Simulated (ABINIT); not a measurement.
# Run report: LaS, elastic calculation (part 1 of 3)

The run: elastic calculation of LaS (Fm-3m, 2 atoms in the cell). Method and program: Kohn-Sham DFT of a periodic cell, LDA, JTH PAW LDA v2.0, no spin polarisation (ABINIT 10.8.3).

The structure derives from an entry of the Crystallography Open Database.

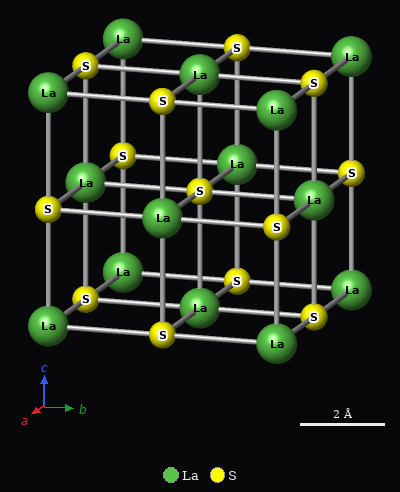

**Figure 1.** The input geometry (ball-and-stick view of the cell 4 times as large as that of the calculation, set on its symmetry axes, seen slightly off an axis). An atom can appear more than once, as a periodic image. Near neighbours in the periodic cell (some may lie outside the picture): La has 6 S at 2.89 Å; S has 6 La at 2.89 Å.

**Input file**
```
ndtset 2

pp_dirpath "./"
pseudos "La.LDA_PW-JTH.xml, S.LDA_PW-JTH.xml"

acell 7.7135806803 7.7135806803 7.7135806803
rprim
     0.0000000000     0.7071067812     0.7071067812
     0.7071067812     0.0000000000     0.7071067812
     0.7071067812     0.7071067812     0.0000000000
ntypat 2
znucl 57 16
natom 2
typat 1 2
chkprim 0
chksymtnons 0
tolsym 1.0e-6
xred
            0.0            0.0            0.0
            1/2            1/2            1/2

ecut 20.0
pawecutdg 40.0
ecutsm 0.5

ngkpt 4 4 4
nshiftk 4
shiftk
     0.5000000000     0.5000000000     0.5000000000
     0.5000000000     0.0000000000     0.0000000000
     0.0000000000     0.5000000000     0.0000000000
     0.0000000000     0.0000000000     0.5000000000

ixc 7

nband 20
occopt 3
tsmear 0.05 eV

nstep 80

prteig 0
prtebands 0
prtwf 0
prtden 0
prtpot 0

kptopt1 1
tolvrs1 1.0e-11
prtwf1 1
tolwfr1 1.0e-14
nbdbuf1 4
nline1 6

rfphon2 1
rfstrs2 3
rfatpol2 1 2
rfdir2 1 1 1
getwfk2 1
kptopt2 2
nqpt2 1
qpt2 0.0 0.0 0.0
tolvrs2 1.0e-8
```

**File mrgddb.in**
```
merged_DDB
LaS
2
runo_DS1_DDB
runo_DS2_DDB
```

**File anaddb.abi**
```
ddb_filepath "merged_DDB"
output_file "anaddb.abo"
outdata_prefix "ana"
asr 1
chneut 0
dipdip 0
dieflag 0
enunit 0
elaflag 5
instrflag 1
eivec 1
nph1l 1
qph1l 0.0 0.0 0.0 1.0
```

Machine: 1 thread of Arm Neoverse V1, 24 GiB of memory available, shared host.

Command:
```bash
abinit run.abi > log 2>&1
mrgddb < mrgddb.in > mrgddb.log 2>&1
anaddb anaddb.abi > anaddb.log 2>&1
```

**What the program printed**
```
.Version 10.8.3 of ABINIT
 DATASET    1 : space group Fm -3 m (#225); Bravais cF (face-center cubic)
================================================================================
 Values of the parameters that define the memory need for DATASET  1.
     intxc =       0    ionmov =       0      iscf =      17    lmnmax =      32
     lnmax =       8     mgfft =      32  mpssoang =       4    mqgrid =    3001
     natom =       2  nloc_mem =       2    nspden =       1   nspinor =       1
    nsppol =       1      nsym =      48    n1xccc =       1    ntypat =       2
    occopt =       3   xclevel =       1
       mpw =        1399          nfft =       32768          nkpt =          10
 PAW method is used; the additional fine FFT grid is defined by:
   mgfftf=        45    nfftf =     91125
================================================================================
================================================================================

 DATASET    2 : space group Fm -3 m (#225); Bravais cF (face-center cubic)
================================================================================
 Values of the parameters that define the memory need for DATASET  2 (RF).
     intxc =       0      iscf =       7    lmnmax =      32     lnmax =       8
     mgfft =      32  mpssoang =       4    mqgrid =    3001     natom =       2
  nloc_mem =       2    nspden =       1   nspinor =       1    nsppol =       1
      nsym =      48    n1xccc =       1    ntypat =       2    occopt =       3
   xclevel =       1
      nfft =       32768          nkpt =         128
================================================================================
================================================================================

--------------------------------------------------------------------------------
------------- Echo of variables that govern the present computation ------------
--------------------------------------------------------------------------------
 -outvars: echo values of preprocessed input variables --------
            acell      7.7135806803E+00  7.7135806803E+00  7.7135806803E+00 Bohr
              amu      1.38905500E+02  3.20660000E+01
          chkprim           0
      chksymtnons           0
             ecut      2.00000000E+01 Hartree
           ecutsm      5.00000000E-01 Hartree
           getwfk1          0
           getwfk2          1
             iscf1         17
             iscf2          7
              ixc           7
           jdtset        1    2
                       outvar_i_n : Printing only first  50 k-points.
           kptopt1          1
           kptopt2          2
         kptrlatt        4   -4    4     -4    4    4     -4   -4    4
          kptrlen      4.36346017E+01
            natom           2
            nband1         20
            nband2         20
           nbdbuf1          4
           nbdbuf2          2
           ndtset           2
            ngfft          32      32      32
          ngfftdg          45      45      45
             nkpt1         10
             nkpt2        128
            nline1          6
            nline2          4
             nqpt1          0
             nqpt2          1
            nstep          80
             nsym          48
           ntypat           2
                       prtocc : prtvol=0, do not print more k-points.
           occopt           3
        optdriver1          0
        optdriver2          1
        pawecutdg      4.00000000E+01 Hartree
           prtden           0
        prtebands           0
           prteig           0
            prtwf1          1
            prtwf2          0
           rfphon1          0
           rfphon2          1
           rfstrs1          0
           rfstrs2          3
            rprim      0.0000000000E+00  7.0710678120E-01  7.0710678120E-01
                       7.0710678120E-01  0.0000000000E+00  7.0710678120E-01
                       7.0710678120E-01  7.0710678120E-01  0.0000000000E+00
           shiftk      5.00000000E-01  5.00000000E-01  5.00000000E-01
          spgroup         225
           tolsym      1.00000000E-06
           tolvrs1     1.00000000E-11
           tolvrs2     1.00000000E-08
           tolwfr1     1.00000000E-14
           tolwfr2     0.00000000E+00
           tsmear      1.83746611E-03 Hartree
            typat      1  2
           useylm           1
                       outvars : Printing only first  50 k-points.
           xangst      0.0000000000E+00  0.0000000000E+00  0.0000000000E+00
                       2.8863045981E+00  2.8863045981E+00  2.8863045981E+00
            xcart      0.0000000000E+00  0.0000000000E+00  0.0000000000E+00
                       5.4543252064E+00  5.4543252064E+00  5.4543252064E+00
             xred      0.0000000000E+00  0.0000000000E+00  0.0000000000E+00
                       5.0000000000E-01  5.0000000000E-01  5.0000000000E-01
            znucl       57.00000   16.00000

================================================================================

 chkinp: Checking input parameters for consistency, jdtset=   1.

 chkinp: Checking input parameters for consistency, jdtset=   2.

================================================================================
== DATASET  1 ==================================================================

--- !DatasetInfo
iteration_state: {dtset: 1, }
dimensions: {natom: 2, nkpt: 10, mband: 20, nsppol: 1, nspinor: 1, nspden: 1, mpw: 1399, }
cutoff_energies: {ecut:  20.0, pawecutdg:  40.0, }
electrons: {nelect:   1.70000000E+01, charge:   0.00000000E+00, occopt:   3.00000000E+00, tsmear:   1.83746611E-03, }
meta: {optdriver: 0, ionmov: 0, optcell: 0, iscf: 17, paral_kgb: 0, }
...

 Exchange-correlation functional for the present dataset will be:
  LDA: Perdew-Wang 92 LSD fit to Ceperley-Alder data - ixc=7
  J.P.Perdew and Y.Wang, PRB 45, 13244 (1992)

 Real(R)+Recip(G) space primitive vectors, cartesian coordinates (Bohr,Bohr^-1):
 R(1)=  0.0000000  5.4543252  5.4543252  G(1)= -0.0916704  0.0916704  0.0916704
 R(2)=  5.4543252  0.0000000  5.4543252  G(2)=  0.0916704 -0.0916704  0.0916704
 R(3)=  5.4543252  5.4543252  0.0000000  G(3)=  0.0916704  0.0916704 -0.0916704
 Unit cell volume ucvol=  3.2452868E+02 bohr^3
 Angles (23,13,12)=  6.00000000E+01  6.00000000E+01  6.00000000E+01 degrees

 Coarse grid specifications (used for wave-functions):

 getcut: wavevector=  0.0000  0.0000  0.0000  ngfft=  32  32  32
         ecut(hartree)=     20.000   => boxcut(ratio)=   2.06070

 Fine grid specifications (used for densities):

 getcut: wavevector=  0.0000  0.0000  0.0000  ngfft=  45  45  45
         ecut(hartree)=     40.000   => boxcut(ratio)=   2.00356

--- Pseudopotential description ------------------------------------------------
- pspini: atom type   1  psp file is ./La.LDA_PW-JTH.xml
 Pseudopotential format is: paw10
 basis_size (lnmax)=  8 (lmn_size= 32), orbitals=   0   0   1   1   2   2   3   3
 Spheres core radius: rc_sph= 2.51647158
 Shapefunction is SIN type: shapef(r)=[sin(pi*r/rshp)/(pi*r/rshp)]**2
 Radius for shape functions =  1.95079210
 Compensation charge density is not taken into account in XC energy/potential

- pspini: atom type   2  psp file is ./S.LDA_PW-JTH.xml
 Pseudopotential format is: paw10
 basis_size (lnmax)=  4 (lmn_size=  8), orbitals=   0   0   1   1
 Spheres core radius: rc_sph= 1.90380259
 Shapefunction is SIN type: shapef(r)=[sin(pi*r/rshp)/(pi*r/rshp)]**2
 Radius for shape functions =  1.40128485
 Compensation charge density is not taken into account in XC energy/potential

   1.13360276E+03                                ecore*ucvol(ha*bohr**3)
--------------------------------------------------------------------------------

================================================================================

--- !BeginCycle
iteration_state: {dtset: 1, }
solver: {iscf: 17, nstep: 80, nline: 6, wfoptalg: 10, }
tolerances: {tolwfr: 1.00E-14, tolvrs: 1.00E-11, }
...

     iter   Etot(hartree)      deltaE(h)  residm     nres2
 ETOT  1  -42.571845631796    -4.257E+01 2.748E-01 1.367E+00
 ETOT  2  -42.718628686197    -1.468E-01 9.279E-06 3.917E-01
 ETOT  3  -42.717674572798     9.541E-04 3.514E-04 6.904E-02
 ETOT  4  -42.717505327603     1.692E-04 4.413E-05 2.389E-03
 ETOT  5  -42.717508516485    -3.189E-06 1.090E-06 1.584E-04
 ETOT  6  -42.717508657868    -1.414E-07 1.841E-08 5.064E-06
 ETOT  7  -42.717508668474    -1.061E-08 5.783E-10 5.844E-07
 ETOT  8  -42.717508670455    -1.981E-09 4.516E-12 6.256E-08
 ETOT  9  -42.717508670288     1.672E-10 1.673E-10 3.395E-09
 ETOT 10  -42.717508670306    -1.828E-11 4.125E-12 1.874E-10
 ETOT 11  -42.717508670307    -6.750E-13 6.518E-13 2.921E-11
 ETOT 12  -42.717508670306     4.121E-13 3.803E-14 1.973E-12
 ETOT 13  -42.717508670306    -6.395E-14 9.969E-15 1.346E-13

 At SCF step   13  max residual=  9.97E-15 < tolwfr=  1.00E-14 AND nres2   =  1.35E-13 < tolvrs=  1.00E-11 =>converged.

 Cartesian components of stress tensor (hartree/bohr^3)
  sigma(1 1)= -8.67935810E-06  sigma(3 2)=  0.00000000E+00
  sigma(2 2)= -8.67935810E-06  sigma(3 1)=  0.00000000E+00
  sigma(3 3)= -8.67935810E-06  sigma(2 1)=  0.00000000E+00

--- !ResultsGS
iteration_state: {dtset: 1, }
comment   : Summary of ground state results
lattice_vectors:
- [  0.0000000,   5.4543252,   5.4543252, ]
- [  5.4543252,   0.0000000,   5.4543252, ]
- [  5.4543252,   5.4543252,   0.0000000, ]
lattice_lengths: [   7.71358,    7.71358,    7.71358, ]
lattice_angles: [ 60.000,  60.000,  60.000, ] # degrees, (23, 13, 12)
lattice_volume:   3.2452868E+02
convergence: {deltae: -6.395E-14, res2:  1.346E-13, residm:  9.969E-15, diffor: null, }
etotal    :  -4.27175087E+01
entropy   :   0.00000000E+00
fermie    :   2.39993056E-01
cartesian_stress_tensor: # hartree/bohr^3
- [ -8.67935810E-06,   0.00000000E+00,   0.00000000E+00, ]
- [  0.00000000E+00,  -8.67935810E-06,   0.00000000E+00, ]
- [  0.00000000E+00,   0.00000000E+00,  -8.67935810E-06, ]
pressure_GPa:   2.5536E-01
xred      :
- [  0.0000E+00,   0.0000E+00,   0.0000E+00, La]
- [  5.0000E-01,   5.0000E-01,   5.0000E-01,  S]
cartesian_forces: # hartree/bohr
- [ -0.00000000E+00,  -0.00000000E+00,  -0.00000000E+00, ]
- [ -0.00000000E+00,  -0.00000000E+00,  -0.00000000E+00, ]
force_length_stats: {min:   0.00000000E+00, max:   0.00000000E+00, mean:   0.00000000E+00, }
...

 Integrated electronic density in atomic spheres:
 ------------------------------------------------
 Atom  Sphere_radius  Integrated_density
    1        2.51647          7.98162292
    2        1.90380          3.62585939

================================================================================

 ----iterations are completed or convergence reached----

 Mean square residual over all n,k,spin=   39.538E-16; max=  99.692E-16
 reduced coordinates (array xred) for    2 atoms
       0.000000000000      0.000000000000      0.000000000000
       0.500000000000      0.500000000000      0.500000000000
 rms dE/dt=  0.0000E+00; max dE/dt=  0.0000E+00; dE/dt below (all hartree)
    1       0.000000000000      0.000000000000      0.000000000000
    2       0.000000000000      0.000000000000      0.000000000000

 cartesian coordinates (angstrom) at end:
    1      0.00000000000000     0.00000000000000     0.00000000000000
    2      2.88630459810852     2.88630459810852     2.88630459810852

 cartesian forces (hartree/bohr) at end:
    1     -0.00000000000000    -0.00000000000000    -0.00000000000000
    2     -0.00000000000000    -0.00000000000000    -0.00000000000000
 frms,max,avg= 0.0000000E+00 0.0000000E+00   0.000E+00  0.000E+00  0.000E+00 h/b

 cartesian forces (eV/Angstrom) at end:
    1     -0.00000000000000    -0.00000000000000    -0.00000000000000
    2     -0.00000000000000    -0.00000000000000    -0.00000000000000
 frms,max,avg= 0.0000000E+00 0.0000000E+00   0.000E+00  0.000E+00  0.000E+00 e/A
 length scales=  7.713580680300  7.713580680300  7.713580680300 bohr
              =  4.081851107707  4.081851107707  4.081851107707 angstroms
 Fermi (or HOMO) energy (hartree) =   0.23999   Average Vxc (hartree)=  -0.40115
 Eigenvalues (hartree) for nkpt=  10  k points:
 kpt#   1, nband= 20, wtk=  0.09375, kpt= -0.1250 -0.2500  0.0000 (reduced coord)
  -0.96735   -0.38605   -0.36382   -0.36297   -0.23938    0.06283    0.10339    0.10724
   0.22315    0.28260    0.28623    0.30160    0.30646    0.31269    0.32326    0.32843
   0.33422    0.34476    0.35745    0.35850
      occupation numbers for kpt#   1
   2.00000    2.00000    2.00000    2.00000    2.00000    2.00000    2.00000    2.00000
   1.99979    0.00000    0.00000    0.00000    0.00000    0.00000    0.00000    0.00000
   0.00000    0.00000    0.00000    0.00000
 prteigrs : prtvol=0 or 1, do not print more k-points.
```

Time and hardware: the LDA elastic-constant run behind this (2 atoms in its input) took 5.9 min of wall time on one thread of Arm Neoverse V1. The machine was shared with other jobs.
